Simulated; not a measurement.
# Ag on a GaAs(100) slab cut from the F-43m phase: a probe moved over the surface at fixed height, part 2 of 2

How does the energy of Ag on a GaAs(100) slab cut from the F-43m phase (4 atoms of substrate and one adsorbate in a 1 × 1 cell) change over two coordinates at once? A grid of runs gives the map.

DFT PBE+D3(BJ), scalar-relativistic, plane waves, PAW.

## Step 9: Point (4/8, 4/8) of the map's two axes

Contents of input.yaml:

```yaml
crystal:
  lattice:
    - [4.0137031117, 0.0, 0.0]
    - [0.0, 4.0137031117, 0.0]
    - [0.0, 0.0, 21.6700524369]
  atoms:
    - { symbol: As, position: [0.0, 0.5, 0.18458654] }
    - { symbol: Ga, position: [0.5, 0.5, 0.2500713074] }
    - { symbol: As, position: [0.5, 0.0, 0.321271763] }
    - { symbol: Ga, position: [0.0, 0.0, 0.3862497546] }
    - { symbol: Ag, position: [0.5, 0.5, 0.5016163421], spin: 1.0 }
basis:
  ecutwfc: 420
kpoints:
  mp_grid: { grid: [7, 7, 1] }
hamiltonian:
  xc: pbe
  pseudopotentials: { kind: paw, paw: { folder: soft_1 } }
  dispersion: d3bj
scf:
  occupations: { method: gaussian, width: 0.05 }
output:
  forces: true
  eigenvalues: true
  populations: true
  write_density: true
  write_potential: true
  elf: true
  volumetric_format: npy
magnetization:
  spin_polarized: true
efield:
  axis: 3
  dipole_correction: true
  ramp_width: 0.04
```

Started as:

```
$ dft run input.yaml --threads 1 --pin off --max-ram 3072MiB --backend cpu --events-out ev --progress --plain --runs-dir out
```

The program printed (excerpt; [...] marks lines left out):

```text
Warning: RAYON_NUM_THREADS=1 ignored (pool sized by the plan → 1); use --threads N
[...]
Pseudopotentials: kind: paw
Pseudopotential: As, paw, valence charge 15, recommended cutoff 420 eV (normal), <dir>
Pseudopotential: Ga, paw, valence charge 13, recommended cutoff 420 eV (normal), <dir>
Pseudopotential: Ag, paw, valence charge 19, recommended cutoff 420 eV (normal), <dir>
Functional definition: PBE
[...]
Crystal: 5 atoms, lattice volume = 349.100 Å³
Basis set: ecut = 420 eV, 6817 PW (Γ), exchange–correlation on 54×54×300 points (8 copies of the dense FFT grid, shifted against one another)
Bands: 46, of which v1, the nominal top of the filled ones, is band 38 counted from 1 (37 counted from 0)
Symmetry: 4 space group operations
k-points: 16 of 49
[...]
Starting moments: Σ|m| = 1 μB on 1 of 5 sites
[...]
WARN: The output density's exchange-correlation potential varies sharply where the density is thin. Do not read a vacuum level from v_tot or v_xc, or from such a field of the output density. On a cell that repeats whose density bears no net charge and no dipole along the vacuum's axis use [...]
Free energy (F): -24867.501035 eV
[...]
E sigma→0 (E₀):  -24867.499120 eV
Entropy (-TS):   -0.003830 eV (-0.766 meV/atom)
Fermi energy:    -0.578995 eV
Dipole field:    D = 0.064538 V/Å  (p = 0.124511 e·Å, saw-weighted, corrected)
Work function:   Φ+ = 4.2868 eV   Φ− = 5.6853 eV
Levels:          The Fermi level and band energies are counted from a zero that moves with the ramp; work functions are not
[...]
--- Forces (eV/Å), atoms counted from 1 ---
  atom   1  As     0.00000000     0.00000000     0.20556236
  atom   2  Ga     0.00000000     0.00000000    -0.05024830
  atom   3  As     0.00000000     0.00000000    -0.11601104
  atom   4  Ga     0.00000000     0.00000000     0.63017812
  atom   5  Ag     0.00000000     0.00000000    -0.66948035
[...]
--- Band table (eV; the first three rows and the last of 32) ---
[...]
--- Löwdin populations: 5 sites ---
  site symbol       q [e]    m [muB]
     0     As     15.0017     0.0701
     1     Ga     12.9781    -0.0011
     2     As     14.9959     0.0092
     3     Ga     13.0994     0.0359
     4     Ag     18.8069    -0.0002
  spilling = 0.001574 (of n_electrons = 75.000000)
```

It took 4.7 min on 1 thread of Arm Neoverse N1, shared host; peak memory 0.75 GiB.

Read from this run: work function 4.29 eV (top face), 5.69 eV (bottom face); dipole along +c 0.125 e·Å per cell.

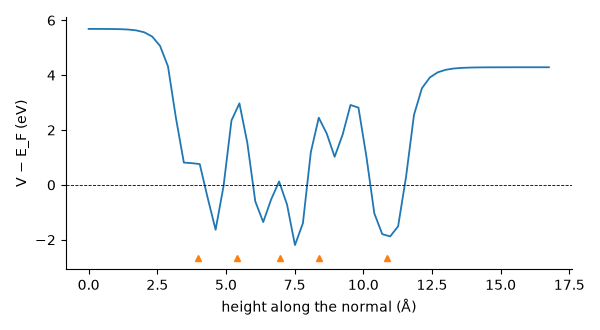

Plane-averaged electrostatic potential energy of an electron across the slab, counted from the Fermi level; triangles mark the atomic planes. The flat parts are the vacuum levels.

Site by site:

```csv
atom,moment in the atom's sphere (μB),Löwdin electrons
As1,0.03,15.00
Ga2,0.00,12.98
As3,0.01,15.00
Ga4,0.01,13.10
Ag5,0.00,18.81
```

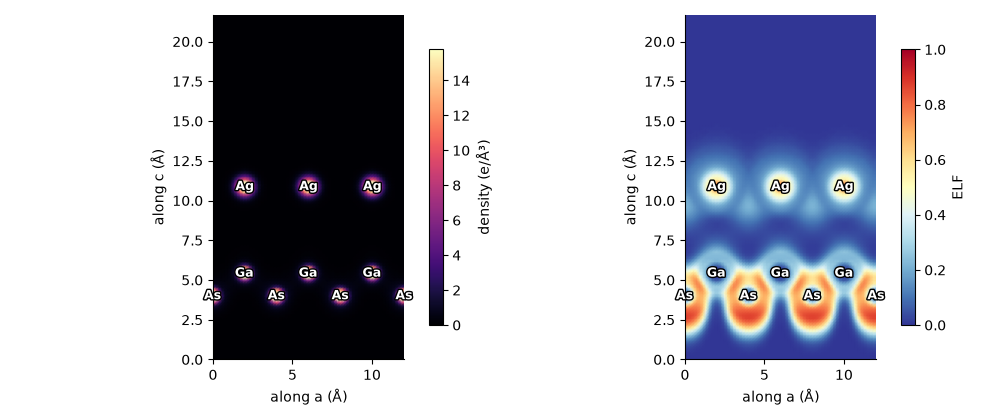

Density (left) and ELF (right) in a lattice plane of the grid's cell (edges 4.01 and 21.67 Å, at 0.500 of the third edge), which holds As and Ga and Ag. Only atoms in the plane are labelled; the density scale stops at 15.77 e/Å³. Both are smooth fields of the valence electrons: close to the nuclei they are not physical.

Outside the cores ELF peaks at 0.87 beside As, off the lines to its neighbours, 1.4 Å from As; 0.77 on the As–Ga line, 1.1 Å from As; 0.54 beside Ga, off the lines to its neighbours, 1.4 Å from Ga.

## Step 10: The run at (0/8, 1/8) of the map's two axes

input.yaml: that of step 9 with these lines changed.

```diff
@@ -10,3 +10,3 @@
     - { symbol: Ga, position: [0.0, 0.0, 0.3862497546] }
-    - { symbol: Ag, position: [0.5, 0.5, 0.5016163421], spin: 1.0 }
+    - { symbol: Ag, position: [0.0, 0.125, 0.5016163421], spin: 1.0 }
 basis:
@@ -25,6 +25,2 @@
   populations: true
-  write_density: true
-  write_potential: true
-  elf: true
-  volumetric_format: npy
 magnetization:
```

Started as:

```
$ dft run input.yaml --threads 1 --pin off --max-ram 3072MiB --backend cpu --events-out ev --progress --plain --runs-dir out
```

The program printed (excerpt; [...] marks lines left out):

```text
[...]
this state was not tested for a lower state beside it, because the mixer in use, unlike msr1, does not test its closes by its own steps (another_mixer; see scf.mixing.algorithm and scf.lower_state_search)
SCF converged after 18 iterations
Magnetization: 0.1428 μB (37.5714 up, 37.4286 down)
Absolute magnetization: 0.1564 μB (∫|ρ↑−ρ↓|, with the PAW one-centre terms)
Spin contamination: 0.0005 ħ² per cell (⟨S²⟩ above its minimum at these occupations)
Per-site moments (μB) at R_I (Å): [(0.05251924599383439, 1.0138759745090815), (-0.0014212098521664352, 1.0138759745090815), (0.003341599619417456, 1.0112673324280228), (0.0009328450283792335, 1.0112673324280228), (0.001039057201982279, 1.0518115722419172)]
Free energy (F): -24868.066751 eV
[...]
E sigma→0 (E₀):  -24868.065565 eV
Entropy (-TS):   -0.002373 eV (-0.475 meV/atom)
Fermi energy:    -0.474979 eV
Dipole field:    D = 0.088774 V/Å  (p = 0.171268 e·Å, saw-weighted, corrected)
Work function:   Φ+ = 3.8263 eV   Φ− = 5.7501 eV
Levels:          The Fermi level and band energies are counted from a zero that moves with the ramp; work functions are not
[...]
--- Forces (eV/Å), atoms counted from 1 ---
  atom   1  As     0.00000000    -0.03936045     0.14270371
  atom   2  Ga     0.00000000     0.06373173    -0.05162628
  atom   3  As     0.00000000    -0.17317179     0.05847918
  atom   4  Ga     0.00000000     0.19356408     0.33629167
  atom   5  Ag     0.00000000    -0.04475998    -0.48584443
[...]
--- Band table (eV; the first three rows and the last of 32) ---
[...]
--- Löwdin populations: 5 sites ---
  site symbol       q [e]    m [muB]
     0     As     15.0025     0.1347
     1     Ga     12.9715    -0.0042
     2     As     15.0246     0.0057
     3     Ga     13.0424     0.0022
     4     Ag     18.8414     0.0033
  spilling = 0.001567 (of n_electrons = 75.000000)
```

It took 2.7 min on 1 thread of Arm Neoverse N1, shared host; peak memory 0.72 GiB.

From the log: work function 3.83 eV (top face), 5.75 eV (bottom face); dipole along +c 0.171 e·Å per cell.

## Step 11: Point (4/8, 1/8) of the map's two axes

input.yaml: that of step 10 with these lines changed.

```diff
@@ -10,3 +10,3 @@
     - { symbol: Ga, position: [0.0, 0.0, 0.3862497546] }
-    - { symbol: Ag, position: [0.0, 0.125, 0.5016163421], spin: 1.0 }
+    - { symbol: Ag, position: [0.5, 0.125, 0.5016163421], spin: 1.0 }
 basis:
```

Started as:

```
$ dft run input.yaml --threads 1 --pin off --max-ram 3072MiB --backend cpu --events-out ev --progress --plain --runs-dir out
```

The program printed (excerpt; [...] marks lines left out):

```text
[...]
SCF converged after 18 iterations
Magnetization: 0.1404 μB (37.5702 up, 37.4298 down)
Absolute magnetization: 0.1491 μB (∫|ρ↑−ρ↓|, with the PAW one-centre terms)
Spin contamination: 0.0005 ħ² per cell (⟨S²⟩ above its minimum at these occupations)
Per-site moments (μB) at R_I (Å): [(0.04360678706161588, 1.0138759745090815), (-0.0009158010573203282, 1.0138759745090815), (0.0060786233623151, 1.0112673324280228), (0.002314512840989153, 1.0112673324280228), (0.006194436571744359, 1.3385080916775878)]
Free energy (F): -24867.612756 eV
[...]
E sigma→0 (E₀):  -24867.611133 eV
Entropy (-TS):   -0.003247 eV (-0.649 meV/atom)
Fermi energy:    -0.568458 eV
Dipole field:    D = 0.066246 V/Å  (p = 0.127804 e·Å, saw-weighted, corrected)
Work function:   Φ+ = 4.2485 eV   Φ− = 5.6841 eV
Levels:          The Fermi level and band energies are counted from a zero that moves with the ramp; work functions are not
[...]
--- Forces (eV/Å), atoms counted from 1 ---
  atom   1  As     0.00000000    -0.03648001     0.18627071
  atom   2  Ga     0.00000000     0.05766533    -0.08266454
  atom   3  As     0.00000000    -0.14690571    -0.24569422
  atom   4  Ga     0.00000000     0.20207306     0.73202396
  atom   5  Ag     0.00000000    -0.07635487    -0.58993611
[...]
--- Band table (eV; the first three rows and the last of 32) ---
[...]
--- Löwdin populations: 5 sites ---
  site symbol       q [e]    m [muB]
     0     As     15.0000     0.1105
     1     Ga     12.9772    -0.0028
     2     As     14.9988     0.0102
     3     Ga     13.1269     0.0097
     4     Ag     18.7760     0.0114
  spilling = 0.001614 (of n_electrons = 75.000000)
```

It took 2.8 min on 1 thread of Arm Neoverse N1, shared host; peak memory 0.73 GiB.

Read from this run: work function 4.25 eV (top face), 5.68 eV (bottom face); dipole along +c 0.128 e·Å per cell.

## Step 12: Point (4/8, 3/8) of the map's two axes

input.yaml: that of step 11 with these lines changed.

```diff
@@ -10,3 +10,3 @@
     - { symbol: Ga, position: [0.0, 0.0, 0.3862497546] }
-    - { symbol: Ag, position: [0.5, 0.125, 0.5016163421], spin: 1.0 }
+    - { symbol: Ag, position: [0.5, 0.375, 0.5016163421], spin: 1.0 }
 basis:
```

Started as:

```
$ dft run input.yaml --threads 1 --pin off --max-ram 3072MiB --backend cpu --events-out ev --progress --plain --runs-dir out
```

The program printed (excerpt; [...] marks lines left out):

```text
[...]
SCF converged after 22 iterations
Magnetization: 0.1234 μB (37.5617 up, 37.4383 down)
Absolute magnetization: 0.1303 μB (∫|ρ↑−ρ↓|, with the PAW one-centre terms)
Spin contamination: 0.0004 ħ² per cell (⟨S²⟩ above its minimum at these occupations)
Per-site moments (μB) at R_I (Å): [(0.03259333479977279, 1.0138759745090815), (-0.0007655461056383432, 1.0138759745090815), (0.005815110047332158, 1.0112673324280228), (0.007239185874256987, 1.0112673324280228), (0.003447439078711513, 1.4609079626994166)]
Free energy (F): -24867.528045 eV
[...]
E sigma→0 (E₀):  -24867.526211 eV
Entropy (-TS):   -0.003667 eV (-0.733 meV/atom)
Fermi energy:    -0.584161 eV
Dipole field:    D = 0.064541 V/Å  (p = 0.124515 e·Å, saw-weighted, corrected)
Work function:   Φ+ = 4.2904 eV   Φ− = 5.6890 eV
Levels:          The Fermi level and band energies are counted from a zero that moves with the ramp; work functions are not
[...]
--- Forces (eV/Å), atoms counted from 1 ---
  atom   1  As     0.00000000    -0.05201047     0.19753932
  atom   2  Ga     0.00000000     0.08075243    -0.05637198
  atom   3  As     0.00000000    -0.18890856    -0.15308033
  atom   4  Ga     0.00000000     0.25152426     0.64081921
  atom   5  Ag     0.00000000    -0.09135751    -0.62890488
[...]
--- Band table (eV; the first three rows and the last of 32) ---
[...]
--- Löwdin populations: 5 sites ---
  site symbol       q [e]    m [muB]
     0     As     15.0007     0.0832
     1     Ga     12.9778    -0.0016
     2     As     14.9974     0.0089
     3     Ga     13.1039     0.0297
     4     Ag     18.8016     0.0019
  spilling = 0.001580 (of n_electrons = 75.000000)
```

It took 3.2 min on 1 thread of Arm Neoverse N1, shared host; peak memory 0.78 GiB.

This gives work function 4.29 eV (top face), 5.69 eV (bottom face); dipole along +c 0.125 e·Å per cell.

## Step 13: All points together

25 points were computed, 39 more follow by symmetry. Energies in eV, from the lowest computed point:

```tsv
position of Ag5 along the second surface vector, from above Ga4 ↓, position of Ag5 along the first surface vector, from above Ga4 →	0/8	1/8	2/8	3/8	4/8	5/8	6/8	7/8
7/8	0.007	0.048	0.185	0.377	0.461	0.377	0.185	0.048
6/8	0.061	0.116	0.270	0.442	0.501	0.442	0.270	0.116
5/8	0.161	0.217	0.352	0.481	0.546	0.481	0.352	0.217
4/8	0.205	0.253	0.364	0.500	0.573	0.500	0.364	0.253
3/8	0.161	0.217	0.352	0.481	0.546	0.481	0.352	0.217
2/8	0.061	0.116	0.270	0.442	0.501	0.442	0.270	0.116
1/8	0.007	0.048	0.185	0.377	0.461	0.377	0.185	0.048
0/8	0.000	0.032	0.155	0.346	0.439	0.346	0.155	0.032
```

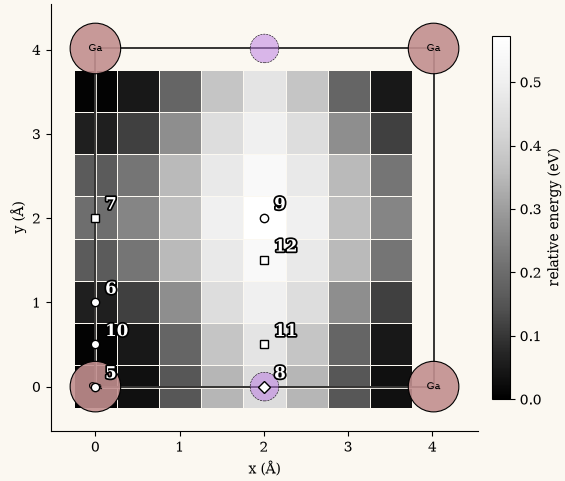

The map; numbers mark the steps of this session that print a point's run. The picture shows one coloured cell a grid point, labelled circles for the atoms of the top layer and small dashed ones for the second layer, the outline of one cell of the plane.

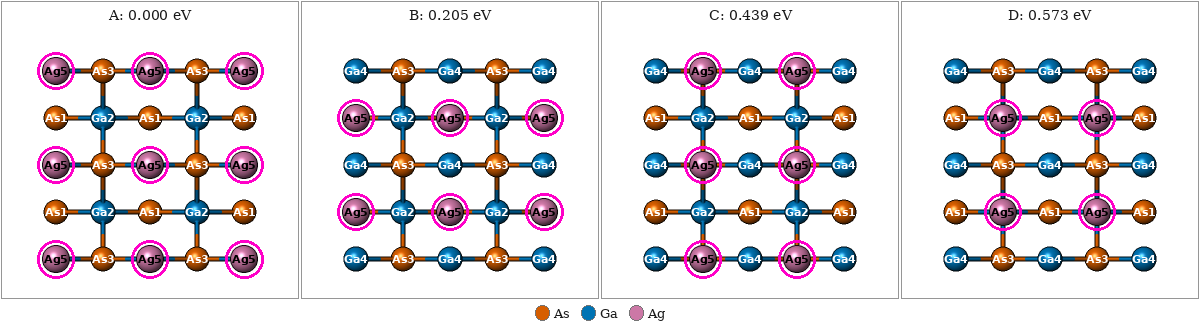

Structures on the grid, at one scale: A at (0/8, 0/8) of the map's two axes; B at (0/8, 4/8) of the map's two axes; C at (4/8, 0/8) of the map's two axes; D at (4/8, 4/8) of the map's two axes. Rings mark the moved atoms.

The dipole moment (e·Å) at each point:

```tsv
position of Ag5 along the second surface vector, from above Ga4 ↓, position of Ag5 along the first surface vector, from above Ga4 →	0/8	1/8	2/8	3/8	4/8	5/8	6/8	7/8
7/8	0.171	0.165	0.150	0.134	0.128	0.134	0.150	0.165
6/8	0.160	0.155	0.142	0.130	0.125	0.130	0.142	0.155
5/8	0.149	0.145	0.135	0.127	0.124	0.127	0.135	0.145
4/8	0.144	0.140	0.132	0.126	0.124	0.126	0.132	0.140
3/8	0.149	0.145	0.135	0.127	0.124	0.127	0.135	0.145
2/8	0.160	0.155	0.142	0.130	0.125	0.130	0.142	0.155
1/8	0.171	0.165	0.150	0.134	0.128	0.134	0.150	0.165
0/8	0.176	0.169	0.153	0.136	0.129	0.136	0.153	0.169
```

On the same grid, magnetic moment (μB per cell):

| position of Ag5 along the second surface vector, from above Ga4 ↓, position of Ag5 along the first surface vector, from above Ga4 → | 0/8 | 1/8 | 2/8 | 3/8 | 4/8 | 5/8 | 6/8 | 7/8 |
| --- | --- | --- | --- | --- | --- | --- | --- | --- |
| 7/8 | 0.143 | 0.143 | 0.143 | 0.142 | 0.140 | 0.142 | 0.143 | 0.143 |
| 6/8 | 0.143 | 0.143 | 0.143 | 0.142 | 0.137 | 0.142 | 0.143 | 0.143 |
| 5/8 | 0.143 | 0.143 | 0.143 | 0.137 | 0.123 | 0.137 | 0.143 | 0.143 |
| 4/8 | 0.143 | 0.143 | 0.142 | 0.132 | 0.115 | 0.132 | 0.142 | 0.143 |
| 3/8 | 0.143 | 0.143 | 0.143 | 0.137 | 0.123 | 0.137 | 0.143 | 0.143 |
| 2/8 | 0.143 | 0.143 | 0.143 | 0.142 | 0.137 | 0.142 | 0.143 | 0.143 |
| 1/8 | 0.143 | 0.143 | 0.143 | 0.142 | 0.140 | 0.142 | 0.143 | 0.143 |
| 0/8 | 0.143 | 0.143 | 0.142 | 0.141 | 0.140 | 0.141 | 0.142 | 0.143 |

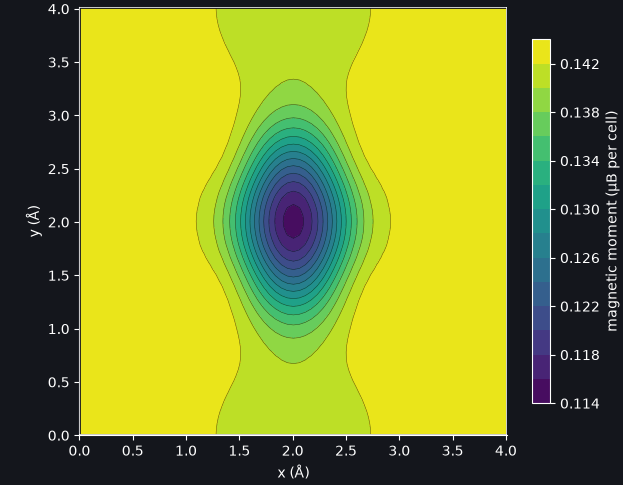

The magnetic moment over the grid. The picture shows filled contours, the outline of one cell of the plane. Between grid points the surface is interpolated.

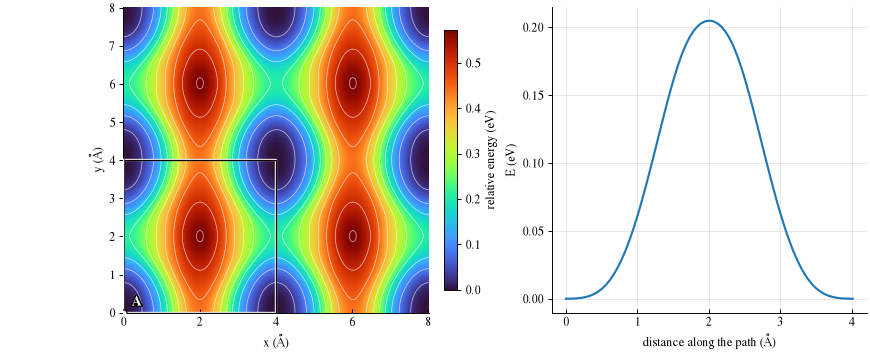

The easiest path on the interpolated surface, from A. In the figure: a smooth colour map, a line along the lowest path, the outline of one cell of the 2 × 2 shown, the energy along the path at the right. Between grid points the surface is interpolated.

## Step 14: Summary of results

This closing draws on all 2 parts.

```
                     quantity                                                                                                              value
                 lowest point                                              the top site over a surface Ga atom, (0/8, 0/8) of the map's two axes
       highest computed point                                                        (4/8, 4/8) of the map's two axes, 0.573 eV above the lowest
          dipole moment (e·Å)  0.124 at (4/8, 3/8) of the map's two axes to 0.176 at (0/8, 0/8) of the map's two axes; 0.176 at the lowest point
magnetic moment (μB per cell)  0.115 at (4/8, 4/8) of the map's two axes to 0.143 at (0/8, 0/8) of the map's two axes; 0.143 at the lowest point
          time for all points                                                                                    86 min on 1 thread, shared host
```

In words: The lowest computed point is at the top site over a surface Ga atom, (0/8, 0/8) of the map's two axes. The grid shows no well of another kind. The highest computed point, a fourfold hollow over a third-layer Ga atom, (4/8, 4/8) of the map's two axes, lies 0.573 eV above the lowest. On the interpolated surface the easiest way out of the lowest well to its copy in the next cell or period passes a barrier of about 0.2 eV. The host is rigid and the atom is kept to this plane, so wells and barriers of the map are not those of diffusion.
